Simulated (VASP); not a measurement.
## A few sheets of CaHCl: relaxation and electronic structure

How does a few sheets of CaHCl behave as a surface?

Method: LDA; plane waves and PAW (Cl, Ca_pv, H), in VASP 6.6.1.

## 1. The structure

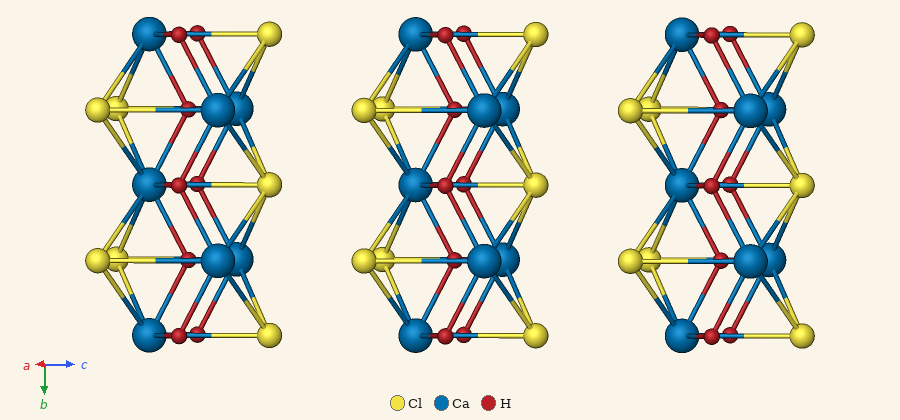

The starting structure, seen from the side, with the c axis across the page (chlorine yellow, calcium blue, hydrogen red). 1×2×1 cells are drawn. Some periodic images of atoms are drawn too.

The cell holds 18 atoms: 6 Cl, 6 Ca and 6 H. Its edges and angles: a = 3.851 Å, b = 3.851 Å, c = 32.907 Å, α = 90.0°, β = 90.0°, γ = 90.0°. It derives from CaHCl. a few sheets cut from a layered arrangement of the crystal. Vacuum lies along c.

## 2. Relaxing the slab

All atoms relax at the fixed cell.

The input, INCAR:

```
SYSTEM = CaHCl
PREC = Normal
ENCUT = 300
EDIFF = 1E-05
NELM = 120
ISMEAR = 0
SIGMA = 0.05
LREAL = Auto
ALGO = Fast
GGA = CA
NBANDS = 66
LORBIT = 11
LWAVE = .FALSE.
LCHARG = .FALSE.
KPAR = 4
IBRION = 2
NSW = 40
ISIF = 2
EDIFFG = -0.03
POTIM = 0.4
MAXMIX = 40
IDIPOL = 3
LDIPOL = .TRUE.
DIPOL = 0.5 0.5 0.5
```

The input, POSCAR:

```
CaHCl
1.0
    3.8510000000      0.0000000000      0.0000000000
    0.0000000000      3.8510000000      0.0000000000
    0.0000000000      0.0000000000     32.9072100000
Cl Ca H
6 6 6
Direct
    0.5000000000      0.0000000000      0.7720864210
    0.0000000000      0.5000000000      0.6449042630
    0.5000000000      0.0000000000      0.5635910790
    0.0000000000      0.5000000000      0.4364089210
    0.5000000000      0.0000000000      0.3550957370
    0.0000000000      0.5000000000      0.2279135790
    0.0000000000      0.5000000000      0.7389356620
    0.5000000000      0.0000000000      0.6780550220
    0.0000000000      0.5000000000      0.5304403200
    0.5000000000      0.0000000000      0.4695596800
    0.0000000000      0.5000000000      0.3219449780
    0.5000000000      0.0000000000      0.2610643380
    0.5000000000      0.5000000000      0.7084953420
    0.0000000000      0.0000000000      0.7084953420
    0.5000000000      0.5000000000      0.5000000000
    0.0000000000      0.0000000000      0.5000000000
    0.5000000000      0.5000000000      0.2915046580
    0.0000000000      0.0000000000      0.2915046580
```

The input, KPOINTS:

```
Automatic mesh
0
Gamma
6 6 1
0 0 0
```

PAW data sets: Cl, Ca_pv and H (LDA family, release 64).

On the command line:

```
$ mpirun -np 4 vasp_std
```

Log:

```text
[banner, memory and clock lines left out]
running    4 mpi-ranks, on    1 nodes
 distrk:  each k-point on    1 cores,    4 groups
 distr:  one band on    1 cores,    1 groups

 POSCAR found type information on POSCAR ClCaH
 POSCAR found :  3 types and      18 ions
 LDA part: xc-table for (Slater(with rela. corr.)+CA(PZ))
 , standard interpolation
 POSCAR, INCAR and KPOINTS ok, starting setup
 FFT: planning ... GRIDC
 FFT: planning ... GRID_SOFT
 FFT: planning ... GRID
 WAVECAR not read
 entering main loop
       N       E                     dE             d eps       ncg     rms          rms(c)
DAV:   1     0.127585641614E+04    0.12759E+04   -0.24209E+04  1654   0.153E+03
DAV:   2     0.324413210551E+03   -0.95144E+03   -0.91616E+03  1320   0.526E+02
DAV:   3    -0.210908219151E+02   -0.34550E+03   -0.32963E+03  1872   0.232E+02
DAV:   4    -0.774604207012E+02   -0.56370E+02   -0.55590E+02  2088   0.111E+02
DAV:   5    -0.801198062041E+02   -0.26594E+01   -0.26442E+01  2048   0.296E+01    0.124E+01
RMM:   6    -0.763706516633E+02    0.37492E+01   -0.58814E+00  1853   0.113E+01    0.651E+00
RMM:   7    -0.751726748446E+02    0.11980E+01   -0.82350E+00  2011   0.866E+00    0.184E+00
RMM:   8    -0.751621631840E+02    0.10512E-01   -0.49006E-01  1861   0.435E+00    0.956E-01
RMM:   9    -0.751667118624E+02   -0.45487E-02   -0.22992E-01  2040   0.195E+00    0.321E-01
RMM:  10    -0.751695843312E+02   -0.28725E-02   -0.40706E-02  1972   0.885E-01    0.218E-01
RMM:  11    -0.751723583060E+02   -0.27740E-02   -0.15783E-02  1991   0.534E-01    0.102E-01
RMM:  12    -0.751728622871E+02   -0.50398E-03   -0.51372E-03  2077   0.314E-01    0.747E-02
RMM:  13    -0.751746138319E+02   -0.17515E-02   -0.23287E-03  2058   0.189E-01    0.405E-02
RMM:  14    -0.751748900926E+02   -0.27626E-03   -0.89620E-04  2061   0.114E-01    0.192E-02
RMM:  15    -0.751755569645E+02   -0.66687E-03   -0.41472E-04  1814   0.826E-02    0.131E-02
RMM:  16    -0.751756520728E+02   -0.95108E-04   -0.15910E-04  1576   0.579E-02    0.659E-03
RMM:  17    -0.751757495296E+02   -0.97457E-04   -0.73530E-05  1377   0.416E-02    0.458E-03
RMM:  18    -0.751758129834E+02   -0.63454E-04   -0.49055E-05  1246   0.398E-02    0.480E-03
RMM:  19    -0.751758294114E+02   -0.16428E-04   -0.19955E-05  1086   0.295E-02    0.539E-03
RMM:  20    -0.751758811206E+02   -0.51709E-04   -0.17958E-05  1056   0.294E-02    0.441E-03
RMM:  21    -0.751759111092E+02   -0.29989E-04   -0.19123E-05   979   0.230E-02    0.226E-03
RMM:  22    -0.751759165082E+02   -0.53990E-05   -0.15258E-05   954   0.249E-02
   1 F= -.75175917E+02 E0= -.75175917E+02  d E =-.751759E+02
 curvature:   0.00 expect dE= 0.000E+00 dE for cont linesearch  0.000E+00
 trial: gam= 0.00000 g(F)=  0.233E+00 g(S)=  0.000E+00 ort = 0.000E+00 (trialstep = 0.100E+01)
 search vector abs. value=  0.233E+00
 bond charge predicted
       N       E                     dE             d eps       ncg     rms          rms(c)
DAV:   1    -0.751794146031E+02   -0.35035E-02   -0.81995E+00  2138   0.270E+01    0.923E-01
RMM:   2    -0.753212466195E+02   -0.14183E+00   -0.14647E+00  1892   0.648E+00    0.567E-01
RMM:   3    -0.753765636553E+02   -0.55317E-01   -0.54286E-01  1979   0.315E+00    0.322E-01
RMM:   4    -0.753844956501E+02   -0.79320E-02   -0.86546E-02  2012   0.138E+00    0.306E-01
RMM:   5    -0.753852848125E+02   -0.78916E-03   -0.17380E-02  1971   0.654E-01    0.157E-01
RMM:   6    -0.753861339717E+02   -0.84916E-03   -0.78369E-03  1924   0.531E-01    0.184E-01
RMM:   7    -0.753858851184E+02    0.24885E-03   -0.36712E-03  2041   0.246E-01    0.946E-02
RMM:   8    -0.753860927183E+02   -0.20760E-03   -0.32431E-03  1848   0.395E-01    0.144E-01
RMM:   9    -0.753861186734E+02   -0.25955E-04   -0.69816E-04  1916   0.117E-01    0.933E-02
RMM:  10    -0.753862781453E+02   -0.15947E-03   -0.75624E-04  1876   0.132E-01    0.361E-02
RMM:  11    -0.753863042751E+02   -0.26130E-04   -0.16189E-04  1885   0.594E-02    0.206E-02
RMM:  12    -0.753863404622E+02   -0.36187E-04   -0.58618E-05  1313   0.461E-02    0.932E-03
RMM:  13    -0.753863733650E+02   -0.32903E-04   -0.41303E-05  1077   0.389E-02    0.122E-02
RMM:  14    -0.753863763699E+02   -0.30049E-05   -0.15654E-05   990   0.367E-02
   2 F= -.75386376E+02 E0= -.75386376E+02  d E =-.210460E+00
[... from here on, the cycles between the ionic steps are left out ...]
   3 F= -.75751693E+02 E0= -.75751693E+02  d E =-.575777E+00
[...]
WARNING in EDDRMM: call to ZHEGV failed, returncode =   8  4     39
   4 F= -.75788613E+02 E0= -.75788613E+02  d E =-.612696E+00
   5 F= -.75921948E+02 E0= -.75921948E+02  d E =-.133335E+00
   6 F= -.76155527E+02 E0= -.76155527E+02  d E =-.366914E+00
   7 F= -.76174339E+02 E0= -.76174339E+02  d E =-.385726E+00
   8 F= -.76174846E+02 E0= -.76174846E+02  d E =-.386234E+00
   9 F= -.76174832E+02 E0= -.76174832E+02  d E =-.386219E+00
  10 F= -.76183813E+02 E0= -.76183813E+02  d E =-.898151E-02
  11 F= -.76194104E+02 E0= -.76194104E+02  d E =-.192725E-01
  12 F= -.76199531E+02 E0= -.76199531E+02  d E =-.542685E-02
  13 F= -.76213854E+02 E0= -.76213854E+02  d E =-.197502E-01
  14 F= -.76233257E+02 E0= -.76233257E+02  d E =-.391524E-01
[...]
WARNING in EDDRMM: call to ZHEGV failed, returncode =   8  4     44
[...]
WARNING in EDDRMM: call to ZHEGV failed, returncode =   6  3     46
  15 F= -.76236155E+02 E0= -.76236155E+02  d E =-.420511E-01
  16 F= -.76240718E+02 E0= -.76240718E+02  d E =-.466139E-01
  17 F= -.76247835E+02 E0= -.76247835E+02  d E =-.711658E-02
  18 F= -.76268683E+02 E0= -.76268683E+02  d E =-.279653E-01
[...]
WARNING in EDDRMM: call to ZHEGV failed, returncode =   6  3     31
  19 F= -.76305207E+02 E0= -.76305207E+02  d E =-.644888E-01
  20 F= -.76353699E+02 E0= -.76353699E+02  d E =-.112981E+00
[...]
WARNING in EDDRMM: call to ZHEGV failed, returncode =   6  3     42
[...]
WARNING in EDDRMM: call to ZHEGV failed, returncode =   6  3     37
  21 F= -.76308634E+02 E0= -.76308634E+02  d E =-.679162E-01
  22 F= -.76364068E+02 E0= -.76364068E+02  d E =-.123350E+00
  23 F= -.76383592E+02 E0= -.76383592E+02  d E =-.195237E-01
  24 F= -.76386313E+02 E0= -.76386313E+02  d E =-.222446E-01
  25 F= -.76387314E+02 E0= -.76387314E+02  d E =-.232458E-01
  26 F= -.76387287E+02 E0= -.76387287E+02  d E =-.232185E-01
  27 F= -.76389406E+02 E0= -.76389406E+02  d E =-.211897E-02
  28 F= -.76389729E+02 E0= -.76389729E+02  d E =-.244213E-02
[...]
WARNING in EDDRMM: call to ZHEGV failed, returncode =   6  3     46
  29 F= -.76389690E+02 E0= -.76389690E+02  d E =-.240299E-02
  30 F= -.76389738E+02 E0= -.76389738E+02  d E =-.245164E-02
  31 F= -.76389721E+02 E0= -.76389721E+02  d E =-.243386E-02
 curvature:  -1.25 expect dE=-0.379E-03 dE for cont linesearch -0.706E-04
 ZBRENT: accuracy reached
 trial: gam= 0.06034 g(F)=  0.304E-03 g(S)=  0.000E+00 ort = 0.241E-03 (trialstep = 0.337E+01)
 search vector abs. value=  0.336E-03
 bond charge predicted
       N       E                     dE             d eps       ncg     rms          rms(c)
DAV:   1    -0.763875944082E+02    0.21233E-02   -0.21584E-01  1926   0.250E+00    0.179E-01
RMM:   2    -0.763905598907E+02   -0.29655E-02   -0.29503E-02  1941   0.771E-01    0.202E-01
RMM:   3    -0.763902277486E+02    0.33214E-03   -0.45761E-03  1944   0.355E-01    0.102E-01
RMM:   4    -0.763904287267E+02   -0.20098E-03   -0.96206E-04  1871   0.183E-01    0.892E-02
RMM:   5    -0.763902955439E+02    0.13318E-03   -0.39811E-04  1950   0.836E-02    0.930E-02
RMM:   6    -0.763902810752E+02    0.14469E-04   -0.25884E-04  1717   0.547E-02    0.740E-02
RMM:   7    -0.763903475481E+02   -0.66473E-04   -0.18584E-04  1568   0.496E-02    0.843E-02
RMM:   8    -0.763903519469E+02   -0.43988E-05   -0.50579E-05  1449   0.420E-02
  32 F= -.76390352E+02 E0= -.76390352E+02  d E =-.631443E-03
 trial-energy change:   -0.000631  1 .order   -0.000668   -0.001073   -0.000264
 step:   4.4718(harm=  4.4718)  dis= 0.00823  next Energy=   -76.390432 (dE=-0.711E-03)
 reached required accuracy - stopping structural energy minimisation
```

It took 6 min on 4 MPI ranks of Intel Xeon 6975P-C (Granite Rapids), shared host; peak memory 1 GiB.

The logs omit lines about the potential files and the build; timing stands in the text.

OUTCAR, selected parts (step 2):

```text
ion  position               nearest neighbor table
   1  0.500  0.000  0.772-   7 2.93   7 2.93   7 2.93   7 2.93   8 3.09
   2  0.000  0.500  0.645-   8 2.93   8 2.93   8 2.93   8 2.93   7 3.09
   3  0.500  0.000  0.564-   9 2.93   9 2.93   9 2.93   9 2.93  10 3.09
   4  0.000  0.500  0.436-  10 2.93  10 2.93  10 2.93  10 2.93   9 3.09
   5  0.500  0.000  0.355-  11 2.93  11 2.93  11 2.93  11 2.93  12 3.09
   6  0.000  0.500  0.228-  12 2.93  12 2.93  12 2.93  12 2.93  11 3.09
   7  0.000  0.500  0.739-  13 2.17  14 2.17  14 2.17  13 2.17   1 2.93   1 2.93   1 2.93   1 2.93
                             2 3.09   8 3.38   8 3.38   8 3.38   8 3.38
   8  0.500  0.000  0.678-  13 2.17  14 2.17  13 2.17  14 2.17   2 2.93   2 2.93   2 2.93   2 2.93
                             1 3.09   7 3.38   7 3.38   7 3.38   7 3.38
   9  0.000  0.500  0.530-  15 2.17  16 2.17  16 2.17  15 2.17   3 2.93   3 2.93   3 2.93   3 2.93
                             4 3.09  10 3.38  10 3.38  10 3.38  10 3.38
  10  0.500  0.000  0.470-  15 2.17  16 2.17  15 2.17  16 2.17   4 2.93   4 2.93   4 2.93   4 2.93
                             3 3.09   9 3.38   9 3.38   9 3.38   9 3.38
  11  0.000  0.500  0.322-  17 2.17  18 2.17  18 2.17  17 2.17   5 2.93   5 2.93   5 2.93   5 2.93
                             6 3.09  12 3.38  12 3.38  12 3.38  12 3.38
  12  0.500  0.000  0.261-  17 2.17  18 2.17  17 2.17  18 2.17   6 2.93   6 2.93   6 2.93   6 2.93
                             5 3.09  11 3.38  11 3.38  11 3.38  11 3.38
  13  0.500  0.500  0.708-   8 2.17   8 2.17   7 2.17   7 2.17
  14  0.000  0.000  0.708-   8 2.17   8 2.17   7 2.17   7 2.17
  15  0.500  0.500  0.500-   9 2.17  10 2.17  10 2.17   9 2.17
  16  0.000  0.000  0.500-   9 2.17  10 2.17   9 2.17  10 2.17
  17  0.500  0.500  0.292-  11 2.17  11 2.17  12 2.17  12 2.17
  18  0.000  0.000  0.292-  11 2.17  11 2.17  12 2.17  12 2.17

  LATTYP: Found a simple tetragonal cell.
 ALAT       =     3.8510000000
 C/A-ratio  =     8.5451077642

 Subroutine GETGRP returns: Found 16 space group operations
 (whereof  8 operations were pure point group operations)

The static configuration has the point symmetry D_2d.
 The point group associated with its full space group is D_4h.

 Found     10 irreducible k-points:

   k-points           NKPTS =     10   k-points in BZ     NKDIM =     10   number of bands    NBANDS=     66

   dimension x,y,z NGX =    16 NGY =   16 NGZ =  140
   dimension x,y,z NGXF=    32 NGYF=   32 NGZF=  280

   ENCUT  =  300.0 eV  22.05 Ry    4.70 a.u.   5.44  5.44 46.47*2*pi/ulx,y,z

   NELECT =      96.0000    total number of electrons

 k-points in reciprocal lattice and weights: Automatic mesh
   0.00000000  0.00000000  0.00000000       0.028
   0.16666667  0.00000000  0.00000000       0.111
   0.33333333  0.00000000  0.00000000       0.111
   0.50000000  0.00000000  0.00000000       0.056
   0.16666667  0.16666667  0.00000000       0.111
   0.33333333  0.16666667  0.00000000       0.222
   0.50000000  0.16666667  0.00000000       0.111
   0.33333333  0.33333333  0.00000000       0.111
   0.50000000  0.33333333  0.00000000       0.111
   0.50000000  0.50000000  0.00000000       0.028

 dipolmoment           0.000000      0.000000      0.000000 electrons x Angstroem

 average (electrostatic) potential at core
       1 -99.4671       2 -99.8303       3 -99.8238       4 -99.8238       5 -99.8303
       6 -99.4671       7 -49.5820       8 -49.4091       9 -49.4263      10 -49.4263
      11 -49.4091      12 -49.5820      13 -34.1358      14 -34.1358      15 -34.1156
      16 -34.1156      17 -34.1358      18 -34.1358

 E-fermi :  -1.2063

 k-point     1 :       0.0000    0.0000    0.0000
  band No.  band energies     occupation
    ...
     44      -1.9440      2.00000
     45      -1.6368      2.00000
     46      -1.6040      2.00000
     47      -1.5940      2.00000
     48      -1.5474      2.00000
     49       2.2294      0.00000
     50       2.4812      0.00000
     51       2.6809      0.00000
     52       3.1506      0.00000
     53       3.2100      0.00000
    ...

 k-point     2 :       0.1667    0.0000    0.0000
  band No.  band energies     occupation
    ...
     44      -1.8382      2.00000
     45      -1.7092      2.00000
     46      -1.5693      2.00000
     47      -1.5263      2.00000
     48      -1.4819      2.00000
     49       2.7144      0.00000
     50       2.8796      0.00000
     51       3.0253      0.00000
     52       3.1301      0.00000
     53       3.2466      0.00000
    ...

 k-point     3 :       0.3333    0.0000    0.0000
  band No.  band energies     occupation
    ...
     44      -1.8564      2.00000
     45      -1.7588      2.00000
     46      -1.6625      2.00000
     47      -1.5760      2.00000
     48      -1.5491      2.00000
     49       3.1750      0.00000
     50       3.2656      0.00000
     51       3.4513      0.00000
     52       3.4641      0.00000
     53       3.5271      0.00000
    ...

  Total       -9.4722900     -9.4722900     -1.9477006      0.0000000      0.0000000     -0.0000000
  in kB      -31.0976425    -31.0976425     -6.3943246      0.0000000      0.0000000     -0.0000000
  external PRESSURE =     -22.8632032 kB  Pullay stress =       0.0000000 kB

  energy-cutoff  :      300.00
  volume of cell :      488.02
      direct lattice vectors                 reciprocal lattice vectors
     3.851000000  0.000000000  0.000000000     0.259672812  0.000000000  0.000000000
     0.000000000  3.851000000  0.000000000     0.000000000  0.259672812  0.000000000
     0.000000000  0.000000000 32.907210000     0.000000000  0.000000000  0.030388477

 POSITION                                       TOTAL-FORCE (eV/Angst)
 -----------------------------------------------------------------------------------
      1.92550      0.00000     25.13180        -0.000000     -0.000000     -0.013655
      3.85100      1.92550     20.60710        -0.000000      0.000000     -0.010256
      1.92550      3.85100     18.69131         0.000000      0.000000      0.003791
      3.85100      1.92550     14.21590         0.000000     -0.000000     -0.003791
      1.92550      0.00000     12.30011        -0.000000     -0.000000      0.010256
      0.00000      1.92550      7.77541        -0.000000      0.000000      0.013655
      0.00000      1.92550     24.07437        -0.000000      0.000000     -0.017356
      1.92550      0.00000     21.58368        -0.000000     -0.000000      0.004730
      0.00000      1.92550     17.71545        -0.000000     -0.000000     -0.004842
      1.92550      0.00000     15.19176         0.000000     -0.000000      0.004842
      0.00000      1.92550     11.32353        -0.000000      0.000000     -0.004730
      1.92550      0.00000      8.83284        -0.000000     -0.000000      0.017356
      1.92550      1.92550     22.83315        -0.000000     -0.000000      0.000958
      3.85100      0.00000     22.83315        -0.000000     -0.000000      0.000958
      1.92550      1.92550     16.45360        -0.000000     -0.000000     -0.000000
      3.85100      0.00000     16.45360        -0.000000     -0.000000     -0.000000
      1.92550      1.92550     10.07406        -0.000000     -0.000000     -0.000958
      0.00000      0.00000     10.07406        -0.000000     -0.000000     -0.000958
 -----------------------------------------------------------------------------------
    total drift:                                0.000000      0.000000      0.000000

  FREE ENERGIE OF THE ION-ELECTRON SYSTEM (eV)
  ---------------------------------------------------
  free  energy   TOTEN  =       -76.3903519469 eV

  energy  without entropy=      -76.3903519469  energy(sigma->0) =      -76.39035195

 reached required accuracy - stopping structural energy minimisation

 vacuum level on the upper side and lower side of the slab         4.675         4.675

 total charge
# of ion       s       p       d       tot
------------------------------------------
    1        1.587   3.531   0.000   5.117
    2        1.589   3.552   0.000   5.141
    3        1.589   3.552   0.000   5.141
    4        1.589   3.552   0.000   5.141
    5        1.589   3.552   0.000   5.141
    6        1.587   3.531   0.000   5.117
    7        0.193   6.154   0.496   6.843
    8        0.200   6.168   0.535   6.903
    9        0.199   6.167   0.532   6.898
   10        0.199   6.167   0.532   6.898
   11        0.200   6.168   0.535   6.903
   12        0.193   6.154   0.496   6.843
   13        0.537   0.002   0.000   0.539
   14        0.537   0.002   0.000   0.539
   15        0.536   0.002   0.000   0.537
   16        0.536   0.002   0.000   0.537
   17        0.537   0.002   0.000   0.539
   18        0.537   0.002   0.000   0.539
--------------------------------------------------
tot         13.934  58.259   3.125  75.318

[... 3 further parts left out ...]
```

The gap is read on the k-mesh alone, so it is an upper bound where the band edges lie off the mesh. The run keeps the 16 symmetry operations of its start, so it cannot find a distortion of lower symmetry.

(Continued in part 2 of 3.)

[Lines on the potential files, build, host, timing and source positions are cut from VASP's logs without a mark.]

[Logs are printed without paths, hosts, clocks, repeated set-up lines and the standing remarks that a program may print on its own settings, such as how far it seeks lower states.]

[Hosts, paths, dates, database ids (printed as entryN), source tags and the programs' standing remarks are cut or masked in the printed files.]

[Runs that stopped without an error message from VASP are left out.]

[In band tables of VASP the shares of atoms and orbitals are scaled to a sum of 1 inside the atoms' spheres.]
